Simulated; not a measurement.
# The band structure of SnO

Two layers of SnO, a = 4.222 Å and b = 3.355 Å in the plane. The bands below were calculated with the PBEsol functional and spin–orbit coupling (a plane-wave cutoff of 420 eV and 6 × 8 × 1 k-points). Zero is the top of the valence band.

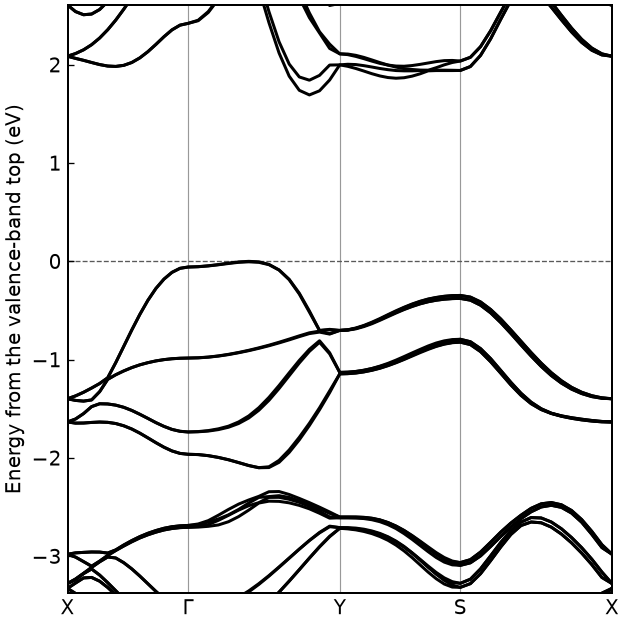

**Where on the path is the highest filled state?** Between Γ and Y (about 40 % of the way from Γ).

**Where is the bottom of the conduction band?** Between Y and Γ (about 20 % of the way from Y).

**Is the gap on this path direct, and how large is it?** Indirect, 1.69 eV; the smallest vertical gap is 2.06 eV.

PBEsol as a rule gives too small a gap, so the measured one is probably larger.

Cost of the run (SCF and bands, PBEsol, spin-orbit, SnO, 8 atoms, k-mesh 6×8×1, cutoff 420 eV): 5.6 min of wall time on 4 threads of Arm Neoverse V2, shared host.
